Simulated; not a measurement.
**C₂H₆ClGeN: single points with varied inputs**

How do the results and run time of C₂H₆ClGeN respond when the settings are drawn wide?

Method: the settings change from run to run; program: unnamed code, Gaussian basis.

## Step 1: The geometry

The geometry comes from an earlier relaxation with PBE0-D4 in a triple-zeta def2 set; it is a stationary point, not always the lowest conformer.

11 atoms, charge 0, spin multiplicity 1.

Atoms are counted from 1 here; the program's logs count them from 0.

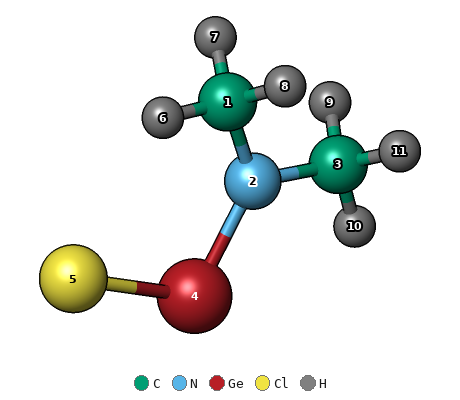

The geometry (carbon teal, nitrogen blue, germanium red, chlorine yellow, hydrogen grey); atoms are numbered from 1 in the order of the file.

Geometry (Å):

```tsv
atom	x (Å)	y (Å)	z (Å)
C1	-0.9977	-0.0037	0.5828
N2	0.1872	0.1920	-0.2136
C3	1.1165	-0.9121	-0.1336
Ge4	0.6740	1.5895	-1.2789
Cl5	-1.0872	2.9007	-0.9931
H6	-1.6652	0.8511	0.4914
H7	-0.7361	-0.1337	1.6407
H8	-1.5354	-0.9052	0.2623
H9	1.4558	-1.0715	0.8974
H10	1.9979	-0.7193	-0.7528
H11	0.6558	-1.8448	-0.4821
```

## Step 2: PBE/cc-pVTZ

This run has the search for lower states set to light.

The input, in.yaml:

```yaml
crystal:
  periodic: [false, false, false]
  atoms:
    - {symbol: C, position_ang: [-0.997737, -0.003721, 0.582835]}
    - {symbol: N, position_ang: [0.187168, 0.192045, -0.213641]}
    - {symbol: C, position_ang: [1.116477, -0.912051, -0.133638]}
    - {symbol: Ge, position_ang: [0.673952, 1.589502, -1.278852]}
    - {symbol: Cl, position_ang: [-1.087190, 2.900680, -0.993058]}
    - {symbol: H, position_ang: [-1.665249, 0.851120, 0.491417]}
    - {symbol: H, position_ang: [-0.736150, -0.133727, 1.640737]}
    - {symbol: H, position_ang: [-1.535358, -0.905214, 0.262272]}
    - {symbol: H, position_ang: [1.455815, -1.071508, 0.897439]}
    - {symbol: H, position_ang: [1.997887, -0.719309, -0.752846]}
    - {symbol: H, position_ang: [0.655787, -1.844816, -0.482065]}
basis:
  gaussian: {orbitals: cc-pVTZ}
hamiltonian: {xc: {name: PBE}}
scf: {lower_state_search: light}
output: {forces: true}
```

The run is started by

```sh
$ dft run in.yaml --threads 4 --pin off --events-out ev --progress --plain --max-ram 10444MiB
```

The program printed:

```text
Functional definition: PBE
  name "PBE"
  cite "Perdew, Burke & Ernzerhof, Phys. Rev. Lett. 77, 3865 (1996) doi:10.1103/PhysRevLett.77.3865"
  parent pbe
  parameter kappa = 0.804
  parameter beta = 0.06672455060314922
  exchange = pbe_x(kappa = kappa, mu = beta*pi^2/3)
  correlation = pbe_c(beta = beta)
1493 factors; their error is unknown
mean field evaluation 1: about -72673.8925 eV, gradient 8.1e1 eV
mean field evaluation 2: about -72581.8070 eV, gradient 1.9e2 eV
mean field evaluation 4: about -72687.2664 eV, gradient 2.7e1 eV
mean field evaluation 8: about -72688.7399 eV, gradient 2.3e-1 eV
mean field evaluation 16: about -72688.7163 eV, gradient 5.2e-3 eV
mean field -72688.71628706 eV, -2671.2610533681 hartree, gradient 3.7e-5 eV, S^2 0.000000; 0 other end points of the search recorded, 0 dependent functions left out
the calculation of the forces begins
reference -72688.71632908 eV, -2671.2610549121 hartree; 37, 37 occupied and 214, 214 virtual orbitals, 1493 factors
Total energy: -72688.71632908 eV, -2671.2610549121 hartree
Atom 0 at    -0.997737    -0.003721     0.582835 Å, force    -0.112087    -0.015474     0.073998 eV/Å
Atom 1 at     0.187168     0.192045    -0.213641 Å, force    -0.080483    -0.118311     0.112868 eV/Å
Atom 2 at     1.116477    -0.912051    -0.133638 Å, force     0.107881    -0.106774    -0.002613 eV/Å
Atom 3 at     0.673952     1.589502    -1.278852 Å, force     0.430928     0.251859    -0.390968 eV/Å
Atom 4 at    -1.087190     2.900680    -0.993058 Å, force    -0.290681     0.251791     0.027432 eV/Å
Atom 5 at    -1.665249     0.851120     0.491417 Å, force    -0.146389     0.187538    -0.020267 eV/Å
Atom 6 at    -0.736150    -0.133727     1.640737 Å, force     0.039235    -0.040092     0.225159 eV/Å
Atom 7 at    -1.535358    -0.905214     0.262272 Å, force    -0.119159    -0.193175    -0.048277 eV/Å
Atom 8 at     1.455815    -1.071508     0.897439 Å, force     0.074707    -0.050786     0.214591 eV/Å
Atom 9 at     1.997887    -0.719309    -0.752846 Å, force     0.182522     0.040125    -0.128309 eV/Å
Atom 10 at     0.655787    -1.844816    -0.482065 Å, force    -0.086473    -0.206701    -0.063614 eV/Å
Dipole moment:     0.225179    -0.583931     0.196732 e Å
```

It took 4.9 s on 4 threads of Intel Xeon at 2.50GHz, shared host.

Largest force 0.634 eV/Å, dipole 3.15 D.

## Step 3: r2SCAN0/def2-TZVPP

This run has multiplicity 3, a point charge of 1.00 e beside it, D3(BJ) with three-body dispersion, high accuracy.

Changes to in.yaml since step 2:

```diff
@@ -15,5 +15,5 @@
 basis:
-  gaussian: {orbitals: cc-pVTZ}
-hamiltonian: {xc: {name: PBE}}
-scf: {lower_state_search: light}
-output: {forces: true}
+  gaussian: {orbitals: def2-TZVPP, point_charges: [{charge: 1.00, position_ang: [4.562, -0.252, 0.610]}]}
+magnetization: {spin_polarized: true, initial_magnetization: 2}
+hamiltonian: {xc: {name: r2SCAN0}, dispersion: d3bjatm}
+accuracy: high
```

Same command.

The program printed:

```text
Functional definition: r2SCAN0
  name "r2SCAN0"
  cite "Bursch, Neugebauer, Ehlert & Grimme, J. Chem. Phys. 156, 134105 (2022) doi:10.1063/5.0086040"
  cite "Furness, Kaplan, Ning, Perdew & Sun, J. Phys. Chem. Lett. 11, 8208 (2020) doi:10.1021/acs.jpclett.0c02405"
  cite "Furness, Kaplan, Ning, Perdew & Sun, J. Phys. Chem. Lett. 11, 9248 (2020) doi:10.1021/acs.jpclett.0c03077"
  parent r2scan
  parameter a = 0.25
  parameter k0 = 0.174
  parameter k1 = 0.065
  parameter a1 = 4.9479
  exchange = (1 - a)*r2scan_x(k0 = k0, k1 = k1, a1 = a1) + a*exact_x
  correlation = r2scan_c
4623 factors; integrals over basis functions are off by at most 5.0e-8 eV
mean field evaluation 1: about -72689.1603 eV, gradient 4.4e1 eV
mean field evaluation 2: about -72646.7249 eV, gradient 9.1e1 eV
mean field evaluation 4: about -72698.2402 eV, gradient 5.6e0 eV
mean field evaluation 8: about -72698.5556 eV, gradient 5.1e-1 eV
mean field evaluation 16: about -72698.5617 eV, gradient 6.1e-2 eV
mean field evaluation 32: about -72698.5628 eV, gradient 4.0e-4 eV
mean field -72698.56280638 eV, -2671.6229062787 hartree, gradient 6.8e-8 eV, S^2 2.010022; 2 other end points of the search recorded, 0 dependent functions left out
reference -72698.56280865 eV, -2671.6229063621 hartree; 38, 36 occupied and 229, 231 virtual orbitals, 4623 factors
Total energy: -72698.65658094 eV, -2671.6263524302 hartree
```

Wall time 2.5 min (4 threads of Intel Xeon at 2.50GHz, shared host); peak memory 2.9 GiB.

⟨S²⟩ 2.010.

## Step 4: B97M-V/x2c-TZVPPall

Set apart from the defaults: unrestricted orbitals, density fitting with def2-universal-jkfit.

Changes to in.yaml since step 3:

```diff
@@ -15,5 +15,5 @@
 basis:
-  gaussian: {orbitals: def2-TZVPP, point_charges: [{charge: 1.00, position_ang: [4.562, -0.252, 0.610]}]}
-magnetization: {spin_polarized: true, initial_magnetization: 2}
-hamiltonian: {xc: {name: r2SCAN0}, dispersion: d3bjatm}
-accuracy: high
+  gaussian: {orbitals: x2c-TZVPPall, fitting: {mean_field: def2-universal-jkfit}}
+magnetization: {spin_polarized: true, initial_magnetization: 0}
+hamiltonian: {xc: {name: B97M-V}}
+output: {forces: true}
```

Same command.

The program printed:

```text
Functional definition: B97M-V
  name "B97M-V"
  cite "Mardirossian & Head-Gordon, J. Chem. Phys. 142, 074111 (2015) doi:10.1063/1.4907719"
  cite "Becke, J. Chem. Phys. 107, 8554 (1997) doi:10.1063/1.475007"
  cite "Vydrov & Van Voorhis, J. Chem. Phys. 133, 244103 (2010) doi:10.1063/1.3521275"
  # Of w^i u^j: cxij and so on, Table III.
  parameter cx00 = 1.000
  parameter cx01 = 1.308
  parameter cx02 = 1.901
  parameter cx10 = 0.416
  parameter cx11 = 3.070
  parameter css00 = 1.000
  parameter css02 = -1.855
  parameter css10 = -5.668
  parameter css32 = -20.497
  parameter css42 = -20.364
  parameter cos00 = 1.000
  parameter cos01 = 1.573
  parameter cos03 = -6.298
  parameter cos10 = 2.535
  parameter cos32 = -6.427
  parameter b = 6.0
  parameter c = 0.01
  gx(w, u) = cx00 + cx01*u + cx02*u^2 + (cx10 + cx11*u)*w
  gss(w, u) = css00 + css02*u^2 + css10*w + (css32*w^3 + css42*w^4)*u^2
  gos(w, u) = cos00 + cos01*u + cos03*u^3 + cos10*w + cos32*w^3*u^2
  exchange = spin_sum(e_x_unif_s*gx(b97_w, b97_u_x))
  correlation = spin_sum(e_c_pw_mod_same_spin*gss(b97_w, b97_u_same))
      + integral(e_c_pw_mod_opposite_spin*gos(b97_w_opposite, b97_u_opposite)) + vv10(b, c)
729 factors; integrals over basis functions are off by at most 1.4e0 eV
mean field evaluation 1: about -73310.6206 eV, gradient 5.0e1 eV
mean field evaluation 2: about -73246.6455 eV, gradient 1.1e2 eV
mean field evaluation 4: about -73322.3902 eV, gradient 9.9e0 eV
mean field evaluation 8: about -73322.8010 eV, gradient 2.8e-1 eV
mean field evaluation 16: about -73322.8013 eV, gradient 2.3e-5 eV
mean field -73322.80126475 eV, -2694.5632464997 hartree, gradient 2.5e-5 eV, S^2 0.000000; 0 other end points of the search recorded, 0 dependent functions left out
the calculation of the forces begins
reference -73322.80132273 eV, -2694.5632486306 hartree; 37, 37 occupied and 230, 230 virtual orbitals, 729 factors
Total energy: -73322.80132273 eV, -2694.5632486306 hartree
Relativity: scalar
Atom 0 at    -0.997737    -0.003721     0.582835 Å, force    -0.121045    -0.016830     0.079988 eV/Å
Atom 1 at     0.187168     0.192045    -0.213641 Å, force    -0.028789    -0.055937     0.047965 eV/Å
Atom 2 at     1.116477    -0.912051    -0.133638 Å, force     0.061558    -0.113849     0.028184 eV/Å
Atom 3 at     0.673952     1.589502    -1.278852 Å, force     0.087625     0.069431    -0.089798 eV/Å
Atom 4 at    -1.087190     2.900680    -0.993058 Å, force    -0.043273     0.047611    -0.001528 eV/Å
Atom 5 at    -1.665249     0.851120     0.491417 Å, force     0.155057    -0.207268     0.025946 eV/Å
Atom 6 at    -0.736150    -0.133727     1.640737 Å, force    -0.055598     0.003089    -0.180441 eV/Å
Atom 7 at    -1.535358    -0.905214     0.262272 Å, force     0.092825     0.146174     0.075321 eV/Å
Atom 8 at     1.455815    -1.071508     0.897439 Å, force    -0.060261     0.009640    -0.184878 eV/Å
Atom 9 at     1.997887    -0.719309    -0.752846 Å, force    -0.178575    -0.037284     0.124495 eV/Å
Atom 10 at     0.655787    -1.844816    -0.482065 Å, force     0.090475     0.155223     0.074746 eV/Å
Dipole moment:     0.265342    -0.537508     0.147446 e Å
```

Wall time 25 s (4 threads of Intel Xeon at 2.50GHz, shared host); peak memory 0.69 GiB.

Largest force 0.260 eV/Å, dipole 2.97 D, ⟨S²⟩ 0.000.

## Step 5: revPBE0/def2-mTZVPP

Changes to in.yaml since step 4:

```diff
@@ -15,5 +15,3 @@
 basis:
-  gaussian: {orbitals: x2c-TZVPPall, fitting: {mean_field: def2-universal-jkfit}}
-magnetization: {spin_polarized: true, initial_magnetization: 0}
-hamiltonian: {xc: {name: B97M-V}}
-output: {forces: true}
+  gaussian: {orbitals: def2-mTZVPP}
+hamiltonian: {xc: {name: revPBE0}}
```

The command is unchanged.

The program printed:

```text
Functional definition: revPBE0
  name "revPBE0"
  cite "Zhang & Yang, Phys. Rev. Lett. 80, 890 (1998) doi:10.1103/PhysRevLett.80.890"
  cite "Adamo & Barone, J. Chem. Phys. 110, 6158 (1999) doi:10.1063/1.478522"
  cite "Perdew, Burke & Ernzerhof, Phys. Rev. Lett. 77, 3865 (1996) doi:10.1103/PhysRevLett.77.3865"
  parameter a = 0.25
  parameter kappa = 1.245
  parameter beta = 0.06672455060314922
  exchange = (1 - a)*pbe_x(kappa = kappa, mu = beta*pi^2/3) + a*exact_x
  correlation = pbe_c(beta = beta)
1530 factors; their error is unknown
mean field evaluation 1: about -72688.9618 eV, gradient 6.3e1 eV
mean field evaluation 2: about -72653.2027 eV, gradient 1.3e2 eV
mean field evaluation 4: about -72697.6769 eV, gradient 7.3e0 eV
mean field evaluation 8: about -72697.7925 eV, gradient 1.8e-1 eV
mean field evaluation 16: about -72698.0458 eV, gradient 4.0e-4 eV
mean field -72698.04579414 eV, -2671.6039064295 hartree, gradient 5.2e-5 eV, S^2 0.000000; 0 other end points of the search recorded, 0 dependent functions left out
reference -72698.04582849 eV, -2671.6039076918 hartree; 37, 37 occupied and 118, 118 virtual orbitals, 1530 factors
Total energy: -72698.04582849 eV, -2671.6039076918 hartree
```

Run time: 3.8 s. Hardware: 4 threads of Intel Xeon at 2.50GHz, shared host.

(Continued in part 2 of 2.)
